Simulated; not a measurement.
# Br_O in MgO (Fm-3m), charge −1, part 2 of 2

Wanted: the geometry of Br_O at charge −1 in MgO (Fm-3m), and the states that it brings. We take a cell of 54 host atoms with 1 O taken out and 1 Br put in.

Plane-wave PAW DFT, r2SCAN; relaxation and single points of a defect supercell at fixed charge in a uniform background.

So far: Starting point; Relaxation, r2SCAN.

## (3) Single point

Level of this step: plane-wave PAW DFT, r2SCAN; single point of a charged defect supercell on the structure relaxed with r2SCAN; PAW set soft_1.

Defect states can disperse in a cell of this size, so the energy is taken again at a 2×2×2 shifted mesh, on the relaxed structure. This run also reports how far each state near the gap is spread.

The sampling is now a 2×2×2 shifted mesh.

qm1.point/input.yaml

```yaml
crystal:
  checkpoint: "../qm1.relax.run"
  host: checkpoint
total_charge: -1
basis:
  ecutwfc: 500
  xc_grid: 2
hamiltonian:
  xc: r2scan
  pseudopotentials: { kind: paw, paw: { folder: soft_1 } }
kpoints:
  mp_grid: { grid: [2, 2, 2], shift: [0.5, 0.5, 0.5] }
scf:
  occupations: { method: fermi_dirac, width: 0.01 }
  max_iter: 80
output:
  forces: true
  eigenvalues: true
  charged_corrections:
    epsilon: 3.24
    static_epsilon: 10.37
    defect_position: [0.5, 0.5, 0.5]
  eigenstates: { localisation: true }
  populations: true
  band_densities: [{ bands: [v1, v1] }, { bands: [c1, c1] }]
  write_density: true
  write_potential: true
  volumetric_format: npy
  elf: true
checkpoint:
  read: "../qm1.relax.run"
  write: "../qm1.point.run"
  compress: false
  write_wavefunctions: false
  write_every: 100000
```

Command:

```
$ dft run input.yaml --threads 4 --pin off --max-ram 7536MiB --backend cpu --events-out ev --progress --plain --runs-dir out
```

Numbers of over 12 decimals in the logs are rounded to 6 here.

The program printed:

```text
[...]
crystal.checkpoint: the structure is that of <dir>, a `relax` run, at its step 5: its result, under r2scan at a charge of -1 e; 54 atoms read, 0 with a starting moment; crystal.structure_sha256 for this input is
[...]
Crystal: 54 atoms, lattice volume = 502.776 Å³
Basis set: ecut = 500 eV, 12675 PW (Γ), exchange–correlation on 144×144×144 points (8 copies of the dense FFT grid, shifted against one another)
Bands: 271, of which v1, the nominal top of the filled ones, is band 217 counted from 1 (216 counted from 0)
Symmetry: 1 space group operations
[...]
k-points: 4 of 8 (time reversal used)
[...]
SCF iter   6: F=-69655.156254 eV  HF=-69655.156254 eV  |F-HF|=6.04e-9  |Δ(HF+E_count)|=   3.19e-7  Δρ=3.45e-6  dr2=3.43e-8  dr2_τ=5.23e-9  ethr=2.30e-11  ⟨swp⟩=12.2  Hψ=6992  notcnv=0
SCF 1 converged in 6 iterations: F = -69655.156254 eV  dr2 = 3.43e-8
[...]
SCF converged after 6 iterations
Free energy (F): -69655.156254 eV
[...]
Internal energy: -69655.156254 eV  (E = F + TS)
E sigma→0 (E₀):  -69655.156254 eV
Fermi energy:    15.450723 eV
[...]
--- Forces (eV/Å), atoms counted from 1 ---
  atom   1  Mg    -0.00214572     0.00038307     0.00104911
  atom   2  O     -0.00045572     0.00075384     0.00157255
  [... 25 atoms left out ...]
  atom  28  Br    -0.00075546    -0.00021256    -0.00091968
  atom  29  Mg    -0.00375436    -0.00434618     0.01165782
  atom  30  O      0.00165380     0.00265481    -0.00799523
  [... 2 atoms left out ...]
  atom  33  Mg    -0.00441708     0.01115425    -0.00496807
  atom  34  O      0.00087018    -0.00884488     0.00295420
  atom  35  Mg    -0.00845662     0.00381103     0.00417688
  [... 9 atoms left out ...]
  atom  45  Mg     0.01126395    -0.00322685    -0.00207055
  atom  46  O     -0.00641885     0.00109132     0.00281434
  atom  47  Mg     0.00337208    -0.01106860     0.00644762
  [... 3 atoms left out ...]
  atom  51  Mg     0.00297660     0.00592881    -0.01152107
  [... 3 atoms left out ...]
  max |Σ_I F_I| component: 1.20e-2 eV/Å
--- Charged-cell corrections in eV (Makov–Payne, q = -1.000 e, ε = 3.240 of the electrons, 10.370 with the ions) ---
[...]
E_corr1          = +0.807157  (monopole, q²α_M/2εL)
  F Makov-Payne    = n/a  (the rows are of the electrons' constant alone; dft place-levels tells what screens the charge)
[...]
--- Band table (eV) ---
[...]
[... further k-points left out ...]
--- Löwdin populations: 54 sites ---
  site symbol       q [e]
     0     Mg      8.4492
     1      O      7.4434
  [... 25 atoms left out ...]
    27     Br      7.6299
    28     Mg      8.4768
    29      O      7.4431
  [... 2 atoms left out ...]
    32     Mg      8.4767
    33      O      7.4431
    34     Mg      8.4767
  [... 9 atoms left out ...]
    44     Mg      8.4767
    45      O      7.4431
    46     Mg      8.4767
  [... 3 atoms left out ...]
    50     Mg      8.4768
  [... 3 atoms left out ...]
  spilling = 0.008802 (of n_electrons = 434.000000)
--- Band densities, each state counted as filled ---
  window                                       electrons  max residual (eV)  cut levels
  bands: [v1, v1]                               2.000000             2.2e-9           0
  bands: [c1, c1]                               2.000000             3.3e-4           0
```

It took 65 s on 4 threads of Arm Neoverse V1, shared host; peak memory 3.4 GiB.

Reading the cycles: dr2 is the Hartree energy of the density residual (eV), the measure of convergence; HF is the Harris–Foulkes estimate of the energy, which meets the free energy F at convergence.

Under r2SCAN at a 2×2×2 shifted mesh the largest force component on this structure is 0.03 eV/Å.

From eigenstates.tsv, first k-point; energies on the run's zero. The participation number counts the atoms that a state is spread over, of 54; bands count from 0.

| spin | band | energy (eV) | occupation | participation | largest share on | share |
| --- | --- | --- | --- | --- | --- | --- |
| both | 211 | 7.645 | 2.00 | 22.4 | O10 | 0.07 |
| both | 212 | 7.718 | 2.00 | 27.2 | O36 | 0.05 |
| both | 213 | 7.718 | 2.00 | 27.2 | O8 | 0.05 |
| both | 214 | 8.041 | 2.00 | 25.2 | O24 | 0.07 |
| both | 215 | 8.041 | 2.00 | 25.1 | O44 | 0.07 |
| both | 216 | 14.211 | 2.00 | 53.5 | O2 | 0.02 |
| both | 217 | 16.014 | 0.00 | 51.6 | Br28 | 0.03 |
| both | 218 | 16.487 | 0.00 | 34.1 | Br28 | 0.10 |
| both | 219 | 16.488 | 0.00 | 34.1 | Br28 | 0.10 |
| both | 220 | 16.488 | 0.00 | 44.5 | Br28 | 0.06 |
| both | 221 | 16.835 | 0.00 | 43.1 | Mg29 | 0.04 |

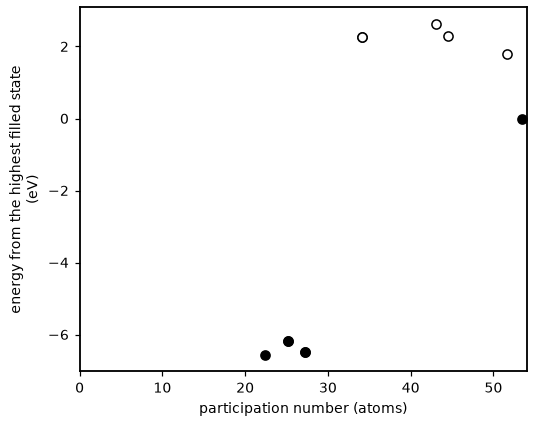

States next to the filling edge at the first k-point: energy against spread. Filled marks are occupied, open marks empty.

Under r2SCAN at the first k-point of a 2×2×2 shifted mesh, the highest filled state is spread over 53 of 54 atoms, and the lowest empty one, 1.80 eV above it, is spread over 52 of 54 atoms.

Löwdin populations of the atoms near the centre, and their excess over far atoms of the same element, which can also hold differences between inequivalent host sites (the log counts sites from 0):

```
atom  distance from the centre (Å)  electrons  excess
Br28                          0.00      7.630       -
Mg47                          2.35      8.477  -0.005
Mg35                          2.35      8.477  -0.005
Mg29                          2.36      8.477  -0.005
Mg51                          2.36      8.477  -0.005
Mg45                          2.36      8.477  -0.005
Mg33                          2.36      8.477  -0.005
 O30                          2.98      7.443  -0.004
```

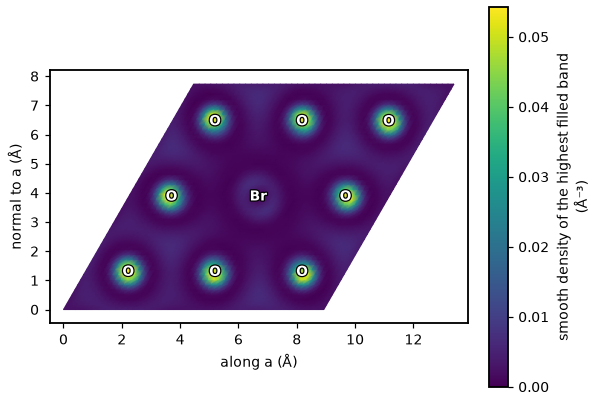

Smooth density of the highest filled band in the ac plane at fractional y = 0.500, through the centre, with atoms of O and Br within 0.45 Å of it.

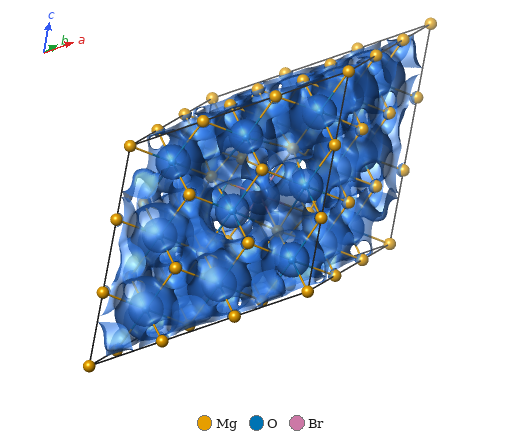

Surface of smooth density of the highest filled band = 0.0037 Å⁻³, which holds about 70 % of the integral of its size. Bonds to atoms that aren't drawn are left out.

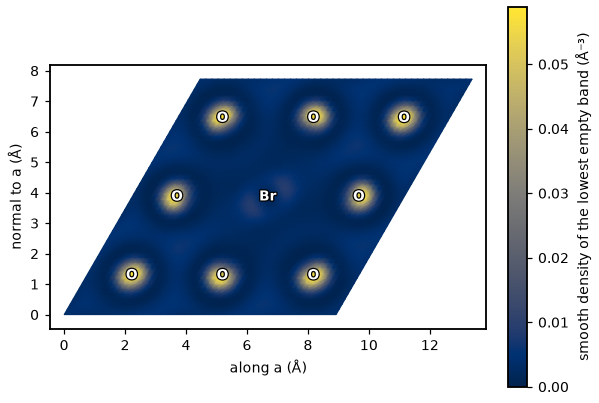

Smooth density of the lowest empty band in the ac plane at fractional y = 0.500, through the centre, with atoms of O and Br within 0.45 Å of it.

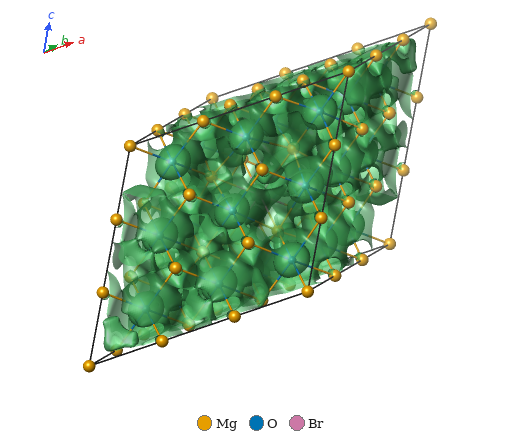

Surface of smooth density of the lowest empty band = 0.0035 Å⁻³, which holds about 70 % of the integral of its size. Bonds to atoms that aren't drawn are left out.

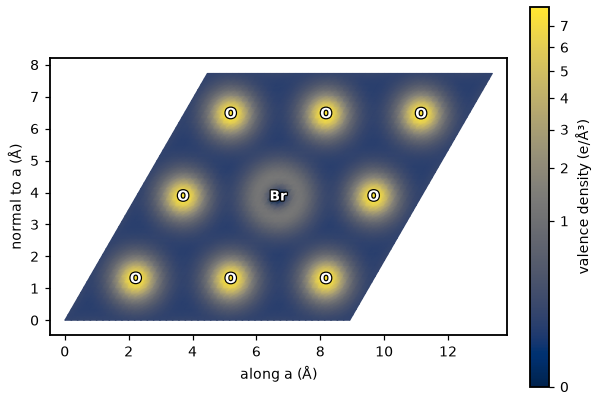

Valence density in the ac plane at fractional y = 0.500, through the centre, with atoms of O and Br within 0.45 Å of it. It is the smooth field of the valence electrons, not physical close to the nuclei. The colour scale is stretched toward low values.

## (4) What came out

* charge: −1
* total moment: none, the run has no spin polarisation
* energy gained in the first finished relaxation of this state as set up: 6.14 eV, from the randomly displaced start
* largest displacement from the ideal sites: 0.25 Å
* neighbours of Br28: Mg 2.36, Mg 2.36, Mg 2.36, Mg 2.36, Mg 2.36, Mg 2.36 Å
* move of Br28 off its site: 0.00 Å
* highest filled state at the first k-point: spread over 53 of 54 atoms
* lowest empty state at the first k-point: 1.80 eV above it, spread over 52 of 54 atoms

At charge −1 the cell relaxes by 6.14 eV from its start (a figure that depends in part on that start) in its first finished relaxation; after the last one (r2SCAN) atoms stand up to 0.25 Å from the ideal sites; at the first k-point the highest filled state is spread over 53 of 54 atoms and the lowest empty one lies 1.80 eV above it. The energy fell by 6.142 eV from the randomly displaced start; against the sites as typed, Mg47 ends farthest off, by 0.25 Å. Keep in mind: the images are only 8.9 Å apart; r2SCAN makes the gap too small and tends to spread out bound carriers.

[Logs are printed without paths, hosts, clocks, repeated set-up lines and the standing remarks that a program may print on its own settings, such as how far it seeks lower states.]

[Hosts, paths, dates, database ids (printed as entryN), source tags and the programs' standing remarks are cut or masked in the printed files.]

[A defect's name tells the site on which it was built; relaxed atoms can leave that site.]

[For some hosts the program warned that the k-mesh of the response run may be too coarse for force constants and the static dielectric constant; such warnings are not shown here.]
